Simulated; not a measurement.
## Run report: AlCu3, single-point calculation

The run: single-point calculation of AlCu3 (P6₃/mmc, 8 atoms in the cell). Method and program: DFT r2SCAN, scalar-relativistic, plane waves, PAW, no spin polarisation.

The structure derives from a Materials Project entry. Figures and captions count atoms from 1; the log counts them from 0 in places.

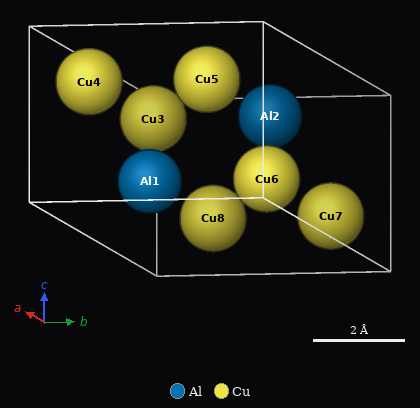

Fig. 1: The structure as given in the input (spheres-only view of the cell of the calculation, seen at an oblique angle; atoms are numbered from 1 in the order of the input). An atom can appear more than once, as a periodic image.

**The input**
```yaml
crystal:
  lattice:
    - [5.1551420864, 0.0, 0.0]
    - [-2.5775710432, 4.464484007, 0.0]
    - [0.0, 0.0, 4.1887273084]
  atoms:
    - { symbol: Al, position: [0.6666666667, 0.3333333333, 0.25] }
    - { symbol: Al, position: [0.3333333333, 0.6666666667, 0.75] }
    - { symbol: Cu, position: [0.3309267939, 0.1654633969, 0.75] }
    - { symbol: Cu, position: [0.8345366031, 0.1654633969, 0.75] }
    - { symbol: Cu, position: [0.8345366031, 0.6690732061, 0.75] }
    - { symbol: Cu, position: [0.6690732061, 0.8345366031, 0.25] }
    - { symbol: Cu, position: [0.1654633969, 0.8345366031, 0.25] }
    - { symbol: Cu, position: [0.1654633969, 0.3309267939, 0.25] }
basis:
  ecutwfc: 500
kpoints:
  mp_grid: { grid: [12, 12, 8] }
hamiltonian:
  xc: r2scan
scf:
  occupations: { method: gaussian, width: 0.15 }
output:
  forces: true
  stress: true
  eigenvalues: true
```

Hardware: 2 threads of Intel Xeon (Granite Rapids), 32 GiB of memory available, shared host.

Command:
```bash
dft run input.yaml --threads 2 --pin off --max-ram 5120MiB --backend cpu --events-out ev --progress --plain --runs-dir out
```

**What the program printed**
```
Engine: dft, x86_64-unknown-linux-gnu
Pseudopotentials: kind: paw
Pseudopotential: Al, paw, valence charge 3, recommended cutoff 500 eV (meta_gga), Al.paw
Pseudopotential: Cu, paw, valence charge 19, recommended cutoff 500 eV (meta_gga), Cu.paw
Functional definition: r2SCAN
  parameter k0 = 0.174
  parameter k1 = 0.065
  parameter a1 = 4.9479
  exchange = r2scan_x(k0 = k0, k1 = k1, a1 = a1)
  correlation = r2scan_c
Crystal: 8 atoms, lattice volume = 96.404 Å³
Basis set: ecut = 500 eV, 2439 PW (Γ), exchange–correlation on 160×160×128 points (64 copies of the dense FFT grid, shifted against one another)
Bands: 72, of which v1, the nominal top of the filled ones, is band 60 counted from 1 (59 counted from 0)
Symmetry: 24 space group operations
Space group: P63/mmc (ITA 194), of the structure as read, at distance tolerance 4.6e-5 Å
k-points: 95 of 1152
Non-local potential: Al, projectors of the file, l = 0: 2, l = 1: 2, l = 2: 1
Non-local potential: Cu, projectors of the file, l = 0: 3, l = 1: 2, l = 2: 3, l = 3: 1
PAW form: soft (Blöchl's): semilocal exchange-correlation on the pseudo side does not see the compensation charge
PAW frozen core: Al, regenerated for the run's functional (the file was generated under x = pbe(κ = 0.804, μ = 0.2195149727645171), c = pbe(β = 0.06672455060314922))
PAW frozen core: Cu, regenerated for the run's functional (the file was generated under x = pbe(κ = 0.804, μ = 0.2195149727645171), c = pbe(β = 0.06672455060314922))
PAW one-centre angular grid: Al, 302 points (default); XC on 160 Gauss nodes
PAW one-centre angular grid: Cu, 590 points (default); XC on 160 Gauss nodes
Initial density: superposition of atomic densities (neutral atoms: chi_scale 0, normalization atom), corrected by the library's trained network
Initial wavefunctions: pseudopotential atomic-orbital guess
Functional: x = r2scan, c = r2scan; τ floored in thin density (d = 2e-4 eV/Å³)
SCF iter   1: F=—  HF=-40869.959034 eV  |F-HF|=—  |Δ(HF+E_count)|=         —  Δρ=3.67e-2  dr2=7.91e-1  dr2_τ=1.56e-2  ethr=1.77e-3  ⟨swp⟩=5.2  Hψ=24638  notcnv=0  defer=36
preconditioner: auto → Kerker (q_TF=auto, 2.830 Å⁻¹)  [metal: Δε(μ)=0.015 eV  Ē_g=9.486 eV  σ=0.150 eV  W_gap=0.06  n_scr=32 (ndim 8)  ℏωp=32.1 eV  f_vac=0.000  D(μ)=2.70/eV (n_scr^D=20)]
SCF iter   2: F=—  HF=-40869.923209 eV  |F-HF|=—  |Δ(HF+E_count)|=   3.58e-2  Δρ=1.45e-2  dr2=8.58e-2  dr2_τ=6.74e-3  ethr=6.60e-4  ⟨swp⟩=2.0  Hψ=11713  notcnv=0  defer=452
SCF iter   3: F=—  HF=-40869.860564 eV  |F-HF|=—  |Δ(HF+E_count)|=   6.26e-2  Δρ=7.66e-3  dr2=5.04e-2  dr2_τ=2.14e-4  ethr=7.15e-5  ⟨swp⟩=2.1  Hψ=12356  notcnv=0  defer=452
SCF iter   4: F=—  HF=-40869.847861 eV  |F-HF|=—  |Δ(HF+E_count)|=   1.27e-2  Δρ=1.27e-3  dr2=2.44e-3  dr2_τ=3.66e-5  ethr=4.20e-5  ⟨swp⟩=1.2  Hψ=8093  notcnv=0  defer=452
SCF iter   5: F=—  HF=-40869.848525 eV  |F-HF|=—  |Δ(HF+E_count)|=   6.64e-4  Δρ=5.47e-4  dr2=5.19e-4  dr2_τ=4.31e-6  ethr=2.03e-6  ⟨swp⟩=2.0  Hψ=9926  notcnv=0  defer=452
SCF iter   6: F=—  HF=-40869.848378 eV  |F-HF|=—  |Δ(HF+E_count)|=   1.47e-4  Δρ=2.54e-4  dr2=5.66e-5  dr2_τ=2.26e-7  ethr=4.32e-7  ⟨swp⟩=2.0  Hψ=9827  notcnv=0  defer=452
SCF iter   7: F=—  HF=-40869.848371 eV  |F-HF|=—  |Δ(HF+E_count)|=   7.38e-6  Δρ=4.64e-5  dr2=1.19e-6  dr2_τ=1.60e-8  ethr=4.72e-8  ⟨swp⟩=2.0  Hψ=9577  notcnv=0  defer=452
SCF iter   8: F=-40869.848371 eV  HF=-40869.848371 eV  |F-HF|=7.57e-9  |Δ(HF+E_count)|=   4.64e-9  Δρ=4.99e-6  dr2=1.30e-8  dr2_τ=3.64e-10  ethr=8.33e-11  ⟨swp⟩=7.0  Hψ=29615  notcnv=0
SCF 1 converged in 8 iterations: F = -40869.848371 eV  dr2 = 1.30e-8
  greatest PAW one-centre occupation: 1.000 electrons in one spin orbital (limit 2), on the Cu atom at site 7 (counted from 0), in its partial waves of l = 0
SCF converged after 8 iterations
Free energy (F): -40869.848371 eV
Harris-Foulkes:  -40869.848371 eV  (|F-HF|=7.57e-9)
Internal energy: -40869.817426 eV  (E = F + TS)
E sigma→0 (E₀):  -40869.832899 eV
Entropy (-TS):   -0.030945 eV (-3.868 meV/atom)
Fermi energy:    15.276812 eV
--- Per-component energies (eV) ---
  E_band       = -2470.808866
  E_kinetic    = 1848.493820
  E_local      = -28066.016819  (includes V_loc(G=0)·N_el)
  E_nonlocal   = 2379.924439
  E_hartree    = 12531.892285
  E_xc         = -580.644662
  E_vxc        = -818.474270  (∫ρ·V_xc dr)
  E_paw        = -11005.638570  (= ΣΔE_a)
  E_vpaw       = -2936.330067  (= ΣTr[D̂ρ^β])
  E_aug_tail   = 0.000839  (compensation charges beyond the density's cutoff)
  E_vtau       = 57.788328  (kinetic-family band-sum trace: ∫τ·v_τ [+ j·A + Jᵃ·Aᵃ] dr)
  E_ewald      = -17975.901894
  E_core_change = -1.926864  (= ΣΔE_core)
  E_smearing   = -0.030945  (= −TS)
  E_closure    = -0.000000  (closes the sum)
  Σ components = -40869.848371   (vs F -40869.848371, Δ=0.00e0)
--- Forces (eV/Å), atoms counted from 1 ---
  atom   1  Al     0.00000000    -0.00000000    -0.00000000
  atom   2  Al    -0.00000000     0.00000000     0.00000000
  atom   3  Cu    -0.00038687    -0.00022336    -0.00000000
  atom   4  Cu     0.00038687    -0.00022336    -0.00000000
  atom   5  Cu    -0.00000000     0.00044672     0.00000000
  atom   6  Cu     0.00038687     0.00022336     0.00000000
  atom   7  Cu    -0.00038687     0.00022336     0.00000000
  atom   8  Cu     0.00000000    -0.00044672     0.00000000
  max |Σ_I F_I| component: 4.61e-18 eV/Å
--- Stress (GPa, compression-positive) ---
        0.054905       0.000000      -0.000000
        0.000000       0.054905       0.000000
       -0.000000       0.000000       0.027088
  P = ⅓ Tr σ = 0.0456 GPa (0.456 kbar)
--- Band table (eV; the first three rows and the last of 95) ---
  k-point 0: bands = ["-101.7662", "-101.7578", "-101.7578", "-101.7573", "-101.7534", "-101.7534", "-57.6190", "-57.6190", "-57.6189", "-57.6093", "-57.6093", "-57.5979", "-57.5936", "-57.5936", "-57.5867", "-57.5728", "-57.5715", "-57.5585", "-57.5585", "-57.5472", "-57.5164", "-57.5164", "-57.5130", "-57.5130", "4.0658", "8.7520", "9.9402", "9.9402", "10.0657", "10.0977", "10.1771", "10.4431", "10.4431", "10.7733", "10.7733", "10.7953", "10.7953", "11.4289", "11.4906", "11.5074", "11.6019", "11.6019", "11.7663", "11.7663", "12.1960", "12.1960", "12.2789", "12.2789", "12.4484", "12.4484", "12.4734", "12.4734", "12.5713", "12.9594", "12.9812", "13.0572", "13.4108", "13.8828", "13.8828", "14.5155", "15.2253", "15.2253", "17.0489", "20.2671", "21.3368", "21.3368", "21.3678", "21.3678", "22.5841", "22.6450", "22.6450", "23.9053"]
  k-point 1: bands = ["-101.7659", "-101.7576", "-101.7576", "-101.7576", "-101.7536", "-101.7536", "-57.6212", "-57.6212", "-57.6168", "-57.6111", "-57.6111", "-57.5969", "-57.5898", "-57.5898", "-57.5869", "-57.5738", "-57.5714", "-57.5584", "-57.5584", "-57.5491", "-57.5163", "-57.5163", "-57.5132", "-57.5132", "4.2096", "8.6589", "9.9008", "9.9784", "9.9784", "10.0965", "10.2187", "10.4374", "10.4374", "10.7280", "10.7280", "10.8467", "10.8467", "11.1599", "11.5383", "11.7647", "11.7647", "11.7971", "11.7971", "11.8467", "12.0821", "12.1800", "12.1800", "12.2226", "12.2226", "12.4734", "12.4734", "12.5085", "12.5085", "12.8971", "12.9795", "13.0542", "13.4466", "13.8018", "13.8018", "14.5744", "15.1700", "15.1700", "17.9605", "19.7160", "20.1958", "20.1958", "20.4935", "20.4935", "21.5469", "23.9774", "23.9774", "24.7351"]
  k-point 2: bands = ["-101.7649", "-101.7586", "-101.7572", "-101.7572", "-101.7540", "-101.7540", "-57.6245", "-57.6245", "-57.6155", "-57.6155", "-57.6111", "-57.5942", "-57.5878", "-57.5816", "-57.5816", "-57.5765", "-57.5710", "-57.5587", "-57.5587", "-57.5544", "-57.5160", "-57.5160", "-57.5136", "-57.5136", "4.6364", "8.2326", "9.5281", "9.8860", "10.0621", "10.0621", "10.3762", "10.3762", "10.5245", "10.7484", "10.7484", "10.9813", "10.9813", "11.0160", "11.5174", "11.6769", "11.7989", "11.7989", "12.0612", "12.1142", "12.1142", "12.1362", "12.1362", "12.2131", "12.2131", "12.4811", "12.4811", "12.6662", "12.6662", "12.7127", "12.9877", "13.0455", "13.5531", "13.5531", "13.6354", "14.6040", "14.9683", "14.9683", "18.8270", "18.9315", "18.9315", "19.2508", "19.2508", "19.8409", "20.2833", "25.7123", "25.7123", "26.4514"]
  k-point 94: bands = ["-101.7590", "-101.7590", "-101.7584", "-101.7584", "-101.7556", "-101.7556", "-57.6220", "-57.6220", "-57.6139", "-57.6139", "-57.5987", "-57.5987", "-57.5851", "-57.5851", "-57.5687", "-57.5687", "-57.5633", "-57.5633", "-57.5445", "-57.5445", "-57.5439", "-57.5439", "-57.5176", "-57.5176", "8.0250", "8.0250", "8.4448", "8.4448", "9.1638", "9.1638", "10.5928", "10.5928", "10.9456", "10.9456", "10.9994", "10.9994", "11.0530", "11.0530", "11.1834", "11.1834", "11.5195", "11.5195", "11.7604", "11.7604", "11.8048", "11.8048", "12.1150", "12.1150", "12.1741", "12.1741", "12.4994", "12.4994", "12.6003", "12.6003", "12.7902", "12.7902", "12.8729", "12.8729", "13.1118", "13.1118", "17.2002", "17.2002", "18.5764", "18.5764", "20.1505", "20.1505", "24.4835", "24.4835", "24.8984", "24.8984", "25.4703", "25.4703"]
```

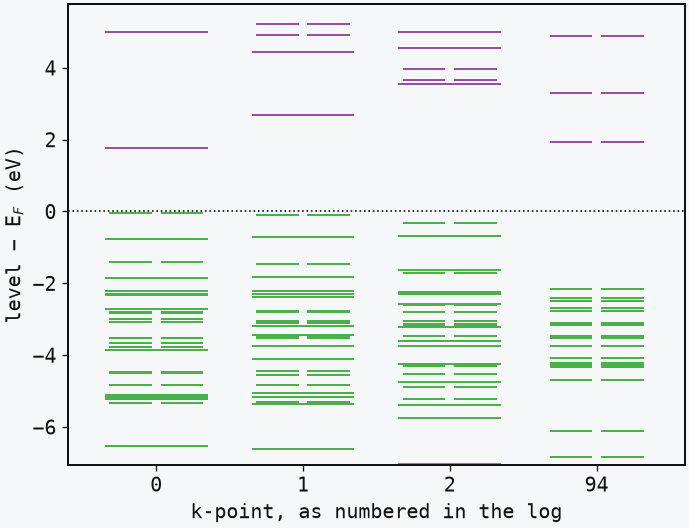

Fig. 2: Kohn–Sham levels near the Fermi level (dotted) at the few k-points that the log prints; levels within 0.02 eV of each other stand side by side. The system is metallic on the full mesh.

**Results in brief**

```tsv
quantity	value
outcome	converged
space group (tolerance 0.01 Å)	P6₃/mmc (194)
electrons treated	120
free energy	−40869.8484 eV
Fermi energy	15.277 eV
gap on the k-point mesh	none (metallic)
pressure	0.05 GPa
largest force (length of the vector)	under 0.001 eV/Å
wall time	18 s (CPU time 35 s)
peak memory	1 GiB
```
